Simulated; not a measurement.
# P on the Mg site in MgO: how the atoms around it move

P on the Mg site in MgO, a crystal with space group Fm3̄m: charge state +1, in a supercell of 54 atoms. The atoms were relaxed with r²SCAN.

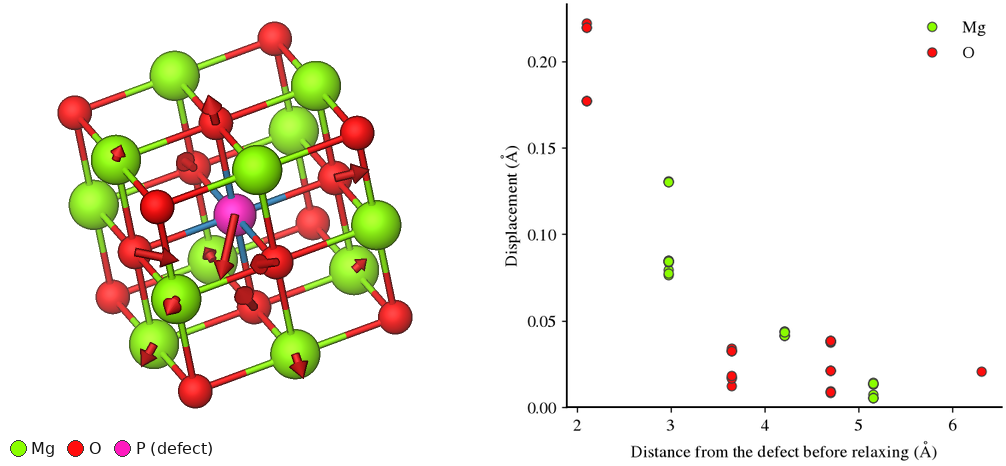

Left: the surroundings of the defect before relaxing, with arrows 4 times as long as the displacements. Right: how far each other atom moves.

The nearest neighbours of the P atom are six O. Some of them move toward it and others away: O from 2.10 Å to 1.73–2.49 Å. P itself leaves the site's centre by 0.34 Å. The largest displacement of another atom is 0.22 Å; beyond 4.5 Å, half the shortest distance between a defect and its periodic image, no atom moves by more than 0.04 Å.

Measured cost: 1.9 min on 4 threads of Arm Neoverse V2, shared host (relaxation of atoms, r2SCAN, Mg26PO27, 54 atoms, charge +1, k-mesh 1×1×1, cutoff 500 eV).
